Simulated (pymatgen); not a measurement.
# PbIF: X-ray and neutron lines compared

PbIF, tetragonal, space group P4/nmm (No. 129); a = 4.237 Å and c = 8.800 Å. Both patterns were computed from this one structure by kinematic theory, for Co Kα₁ radiation (1.7890 Å) and neutrons of 1.594 Å (nuclear scattering alone). The axis Q = 4π sin θ/λ doesn’t depend on the wavelength, so lines of the same planes stand at the same place.

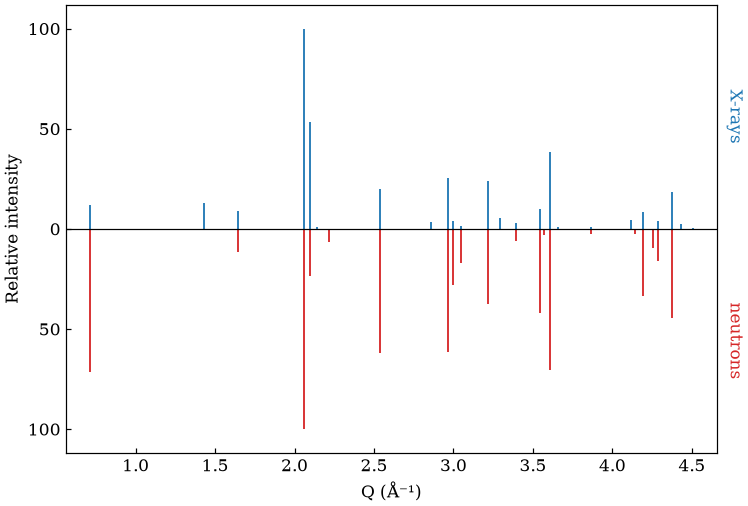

(102), at d = 3.052 Å, is the strongest line with both in the range shown. (001) goes from 12 % with X-rays to 72 % with neutrons. (110) goes from 53 % with X-rays to 23 % with neutrons. X-rays scatter from electrons, so Pb with 82 of them outweighs F with 9, and the atoms' scattering falls off towards high Q. Neutrons scatter from nuclei, without such a fall-off, and with scattering lengths that have nothing to do with the number of electrons: 9.4 fm for Pb, 5.3 fm for I and 5.7 fm for F. Both patterns are scaled to their strongest line in the range shown; lines under about 2 % are missing.

Measured cost of the runs behind these results (pymatgen, PbIF), all on 1 thread of Arm Neoverse V1, shared host:

| run | wall time |
| --- | --- |
| X-ray powder pattern | 1.5 s |
| neutron powder pattern | 1.5 s |
